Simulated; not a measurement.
# GeSO (triplet): inputs that go wrong

2 inputs are run for GeSO (triplet) as typed; the log has to tell whether the result can be used and what must change.

Method: the settings change from run to run; program: unnamed code, Gaussian basis.

### 1 The geometry

The geometry is a PBE0/def2-TZVP stationary point (not a proven minimum) of the parent state, kept for this charge and spin. No spin-orbit coupling is included. The filled d shell of Ge counts as core when cores are frozen.

3 atoms, charge 0, spin multiplicity 3.

Atoms are counted from 1 here; the program's logs count them from 0.

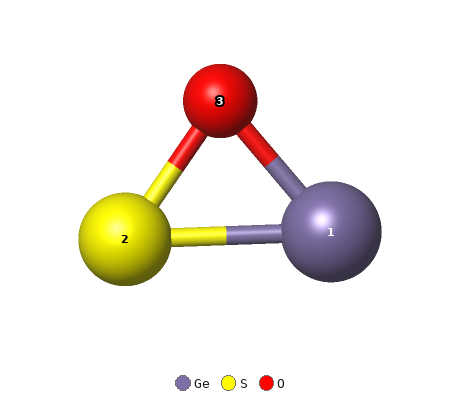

The structure; germanium purple, sulfur yellow, oxygen red; atoms are numbered from 1 in the order of the file.

### 2 Input 1

File in.yaml:

```yaml
crystal:
  periodic: [false, false, false]
  atoms:
    - {symbol: Ge, position_ang: [0.000000, 0.114171, 0.740003]}
    - {symbol: S, position_ang: [0.000000, 0.333240, -1.419196]}
    - {symbol: O, position_ang: [0.000000, -1.186217, -0.515475]}
basis:
  gaussian: {orbitals: STO-3G}
magnetization: {spin_polarized: false, initial_magnetization: 2}
correlation: {method: fic_mrcisd_q_relaxed, electrons: outside_noble_gas, active_space: {window: {electrons: 6, orbitals: 4}, states: [{multiplicity: 3, weights: [0.5, 0.5, 1, 1]}]}}
```

On the command line:

```sh
$ dft run in.yaml --threads 1 --pin off --events-out ev --progress --plain --max-ram 2393MiB
```

Standard output:

```text
Functional definition: HF
  name "HF"
  cite "Fock, Z. Phys. 61, 126 (1930) doi:10.1007/BF01340294"
  parent pbe
  exchange = exact_x
  correlation = 0
487 factors; integrals over basis functions are off by at most 5.3e-8 eV
mean field evaluation 1: about -68535.3018 eV, gradient 1.5e1 eV
mean field evaluation 2: about -68535.3745 eV, gradient 1.5e1 eV
mean field evaluation 4: about -68536.4018 eV, gradient 1.5e0 eV
mean field evaluation 8: about -68536.4262 eV, gradient 4.9e-1 eV
mean field evaluation 16: about -68536.4878 eV, gradient 1.1e-4 eV
mean field evaluation 32: about -68535.3484 eV, gradient 3.0e-1 eV
mean field evaluation 64: about -68532.7356 eV, gradient 8.6e-1 eV
mean field evaluation 96: about -68536.3166 eV, gradient 3.4e0 eV
mean field evaluation 128: about -68535.7093 eV, gradient 5.4e0 eV
mean field evaluation 160: about -68534.5253 eV, gradient 1.0e0 eV
mean field evaluation 192: about -68536.4124 eV, gradient 8.0e-6 eV
mean field -68536.64243706 eV, -2518.6751537572 hartree, gradient 8.1e-7 eV, S^2 2.000000; 19 other end points of the search recorded, 0 dependent functions left out
[... 1 line left out ...]
state -68536.08849420 eV, -2518.6547967324 hartree
state -68534.74000374 eV, -2518.6052406222 hartree
state -68534.12037811 eV, -2518.5824698004 hartree
state -68529.84469591 eV, -2518.4253413777 hartree
contracted CI cycle   1: correlation 0.00000000 eV, 0.0000000000 hartree, residual 1.25e1 eV
contracted CI cycle   2: correlation -3.45848762 eV, -0.1270970758 hartree, residual 2.82e0 eV
contracted CI cycle   3: correlation -3.70966677 eV, -0.1363277392 hartree, residual 9.27e-1 eV
contracted CI cycle   4: correlation -3.74186493 eV, -0.1375109997 hartree, residual 3.89e-1 eV
contracted CI cycle   5: correlation -3.74888284 eV, -0.1377689031 hartree, residual 1.80e-1 eV
contracted CI cycle   6: correlation -3.75007725 eV, -0.1378127969 hartree, residual 9.23e-2 eV
contracted CI cycle   7: correlation -3.75040099 eV, -0.1378246942 hartree, residual 4.62e-2 eV
contracted CI cycle   8: correlation -3.75047132 eV, -0.1378272788 hartree, residual 2.35e-2 eV
contracted CI cycle   9: correlation -3.75048753 eV, -0.1378278745 hartree, residual 1.03e-2 eV
contracted CI cycle  10: correlation -3.75049096 eV, -0.1378280007 hartree, residual 4.93e-3 eV
contracted CI cycle  11: correlation -3.75049168 eV, -0.1378280272 hartree, residual 2.05e-3 eV
contracted CI cycle  12: correlation -3.75049181 eV, -0.1378280319 hartree, residual 7.67e-4 eV
state -68536.08849420 eV, -2518.6547967324 hartree; corrected -68540.25718226 eV, -2518.8079931932 hartree
contracted CI cycle   1: correlation 0.00000000 eV, 0.0000000000 hartree, residual 1.13e1 eV
contracted CI cycle   2: correlation -3.02755213 eV, -0.1112604886 hartree, residual 2.83e0 eV
contracted CI cycle   3: correlation -3.25633539 eV, -0.1196681182 hartree, residual 1.40e0 eV
contracted CI cycle   4: correlation -3.32148116 eV, -0.1220621812 hartree, residual 6.64e-1 eV
contracted CI cycle   5: correlation -3.34299058 eV, -0.1228526379 hartree, residual 3.93e-1 eV
contracted CI cycle   6: correlation -3.35284912 eV, -0.1232149325 hartree, residual 3.43e-1 eV
contracted CI cycle   7: correlation -3.35993936 eV, -0.1234754940 hartree, residual 2.88e-1 eV
contracted CI cycle   8: correlation -3.36659981 eV, -0.1237202611 hartree, residual 3.21e-1 eV
contracted CI cycle   9: correlation -3.38591027 eV, -0.1244299075 hartree, residual 7.80e-1 eV
contracted CI cycle  10: correlation -3.33913719 eV, -0.1227110285 hartree, residual 6.26e-1 eV
contracted CI cycle  11: correlation -3.34894555 eV, -0.1230714789 hartree, residual 2.52e-1 eV
contracted CI cycle  12: correlation -3.35110559 eV, -0.1231508590 hartree, residual 1.26e-1 eV
contracted CI cycle  13: correlation -3.35182187 eV, -0.1231771819 hartree, residual 6.12e-2 eV
contracted CI cycle  14: correlation -3.35196690 eV, -0.1231825116 hartree, residual 2.75e-2 eV
contracted CI cycle  15: correlation -3.35201062 eV, -0.1231841180 hartree, residual 2.03e-2 eV
[... 290 lines left out ...]
contracted CI cycle 253: correlation -3.87186543 eV, -0.1422884301 hartree, residual 1.58e0 eV
contracted CI cycle 254: correlation -3.90226357 eV, -0.1434055411 hartree, residual 1.81e-1 eV
contracted CI cycle 255: correlation -3.90785524 eV, -0.1436110313 hartree, residual 3.70e-1 eV
contracted CI cycle 256: correlation -3.90011512 eV, -0.1433265871 hartree, residual 2.19e-1 eV
contracted CI cycle 257: correlation -3.90316200 eV, -0.1434385578 hartree, residual 1.52e-1 eV
contracted CI cycle 258: correlation -3.88895943 eV, -0.1429166232 hartree, residual 1.00e0 eV
contracted CI cycle 259: correlation -3.90161133 eV, -0.1433815716 hartree, residual 1.32e-1 eV
contracted CI cycle 260: correlation -3.90544415 eV, -0.1435224254 hartree, residual 3.24e-1 eV
contracted CI cycle 261: correlation -3.89970390 eV, -0.1433114749 hartree, residual 2.36e-1 eV
contracted CI cycle 262: correlation -3.90263932 eV, -0.1434193499 hartree, residual 1.23e-1 eV
contracted CI cycle 263: correlation -3.92854834 eV, -0.1443714886 hartree, residual 2.02e0 eV
contracted CI cycle 264: correlation -3.90150864 eV, -0.1433777980 hartree, residual 1.28e-1 eV
contracted CI cycle 265: correlation -3.90355845 eV, -0.1434531270 hartree, residual 1.96e-1 eV
contracted CI cycle 266: correlation -3.90028331 eV, -0.1433327680 hartree, residual 1.40e-1 eV
contracted CI cycle 267: correlation -3.90217513 eV, -0.1434022910 hartree, residual 1.40e-1 eV
contracted CI cycle 268: correlation -3.85763527 eV, -0.1417654814 hartree, residual 3.53e0 eV
contracted CI cycle 269: correlation -3.90122690 eV, -0.1433674443 hartree, residual 1.02e-1 eV
contracted CI cycle 270: correlation -3.90355078 eV, -0.1434528452 hartree, residual 2.30e-1 eV
contracted CI cycle 271: correlation -3.90031143 eV, -0.1433338014 hartree, residual 1.33e-1 eV
contracted CI cycle 272: correlation -3.90159504 eV, -0.1433809730 hartree, residual 1.17e-1 eV
contracted CI cycle 273: correlation -3.89776368 eV, -0.1432401731 hartree, residual 3.23e-1 eV
contracted CI cycle 274: correlation -3.90082384 eV, -0.1433526320 hartree, residual 1.09e-1 eV
contracted CI cycle 275: correlation -3.90445982 eV, -0.1434862517 hartree, residual 3.80e-1 eV
contracted CI cycle 276: correlation -3.89961225 eV, -0.1433081069 hartree, residual 1.51e-1 eV
contracted CI cycle 277: correlation -3.90223086 eV, -0.1434043392 hartree, residual 1.70e-1 eV
contracted CI cycle 278: correlation -3.92813134 eV, -0.1443561643 hartree, residual 2.05e0 eV
contracted CI cycle 279: correlation -3.90115221 eV, -0.1433646995 hartree, residual 1.35e-1 eV
contracted CI cycle 280: correlation -3.90384244 eV, -0.1434635637 hartree, residual 2.51e-1 eV
contracted CI cycle 281: correlation -3.89919788 eV, -0.1432928793 hartree, residual 2.74e-1 eV
contracted CI cycle 282: correlation -3.90225765 eV, -0.1434053235 hartree, residual 1.27e-1 eV
contracted CI cycle 283: correlation -3.91121944 eV, -0.1437346633 hartree, residual 8.04e-1 eV
contracted CI cycle 284: correlation -3.90101897 eV, -0.1433598029 hartree, residual 1.72e-1 eV
contracted CI cycle 285: correlation -3.90412123 eV, -0.1434738090 hartree, residual 2.04e-1 eV
contracted CI cycle 286: correlation -3.89753803 eV, -0.1432318809 hartree, residual 3.05e-1 eV
contracted CI cycle 287: correlation -3.90210453 eV, -0.1433996965 hartree, residual 1.71e-1 eV
contracted CI cycle 288: correlation -3.92565365 eV, -0.1442651106 hartree, residual 1.64e0 eV
contracted CI cycle 289: correlation -3.90031656 eV, -0.1433339900 hartree, residual 1.35e-1 eV
contracted CI cycle 290: correlation -3.90444832 eV, -0.1434858292 hartree, residual 2.97e-1 eV
contracted CI cycle 291: correlation -3.89731598 eV, -0.1432237205 hartree, residual 3.33e-1 eV
contracted CI cycle 292: correlation -3.90136081 eV, -0.1433723653 hartree, residual 1.49e-1 eV
contracted CI cycle 293: correlation -3.88878080 eV, -0.1429100584 hartree, residual 6.76e-1 eV
contracted CI cycle 294: correlation -3.89935562 eV, -0.1432986759 hartree, residual 1.56e-1 eV
contracted CI cycle 295: correlation -3.90892908 eV, -0.1436504943 hartree, residual 6.67e-1 eV
contracted CI cycle 296: correlation -3.89668645 eV, -0.1432005859 hartree, residual 2.51e-1 eV
contracted CI cycle 297: correlation -3.90130682 eV, -0.1433703813 hartree, residual 1.77e-1 eV
contracted CI cycle 298: correlation -3.88651388 eV, -0.1428267508 hartree, residual 7.62e-1 eV
contracted CI cycle 299: correlation -3.89889778 eV, -0.1432818508 hartree, residual 1.80e-1 eV
contracted CI cycle 300: correlation -3.90806532 eV, -0.1436187516 hartree, residual 5.58e-1 eV
state -68529.84469591 eV, -2518.4253413777 hartree; corrected -68534.32532663 eV, -2518.5900015195 hartree
WARN: the results are in doubt because the states' residual is 5.6e-1 eV, above 2.0e-3 eV
Total energy: -68537.54118515 eV, -2518.7081821402 hartree
In doubt: the states' residual is 5.6e-1 eV, above 2.0e-3 eV
```

Wall time 7.5 s (1 thread of Intel Xeon 6975P-C, shared host).

**Diagnosis.** The run did not converge.

### 3 Input 2

File in.yaml:

```yaml
crystal:
  periodic: [false, false, false]
  atoms:
    - {symbol: Ge, position_ang: [0.000000, 0.114171, 0.740003]}
    - {symbol: S, position_ang: [0.000000, 0.333240, -1.419196]}
    - {symbol: O, position_ang: [0.000000, -1.186217, -0.515475]}
basis:
  gaussian: {orbitals: cc-pVDZ}
magnetization: {spin_polarized: false, initial_magnetization: 2}
correlation: {method: fic_mrcisd_q, electrons: outside_noble_gas, active_space: {window: {electrons: 2, orbitals: 1}}}
scf: {lower_state_search: off}
```

Launched as before.

Standard output:

```text
Functional definition: HF
  name "HF"
  cite "Fock, Z. Phys. 61, 126 (1930) doi:10.1007/BF01340294"
  parent pbe
  exchange = exact_x
  correlation = 0
these checks for a lower state are left out or cut short: stability, starts, cluster_reference, orbital_swaps, neighbouring_geometries, increment
649 factors; integrals over basis functions are off by at most 8.0e-4 eV
mean field evaluation 1: about -69320.6327 eV, gradient 3.2e1 eV
mean field evaluation 2: about -69320.6423 eV, gradient 3.2e1 eV
mean field evaluation 4: about -69323.5813 eV, gradient 1.3e1 eV
mean field evaluation 8: about -69324.3000 eV, gradient 6.3e-1 eV
mean field evaluation 16: about -69324.3106 eV, gradient 1.3e-6 eV
mean field -69324.31059444 eV, -2547.6214246403 hartree, gradient 1.3e-6 eV, S^2 2.000000; 0 other end points of the search recorded, 0 dependent functions left out
reference -69324.31059444 eV, -2547.6214246403 hartree; 29, 27 occupied and 30, 32 virtual orbitals, 649 factors
Error: 2 electrons in 1 orbitals form no window around the highest filled level of the reference
```

It took 0.57 s on 1 thread of Intel Xeon 6975P-C, shared host.

**Diagnosis.** The run stopped with an error. The active window can't be built from these electrons and orbitals. Fix: choose counts that fit the spin, the electrons and the basis.

### 4 How the runs ended

```csv
input,level,ended,cause,time
1,"MRCISD+Q(relaxed)(6,4)/STO-3G",not converged,see the log,7.5 s
2,"MRCISD+Q(2,1)/cc-pVDZ",stopped by an error,the active window can't be built from these electrons and orbitals,0.57 s
```

1 not converged, 1 stopped by an error.
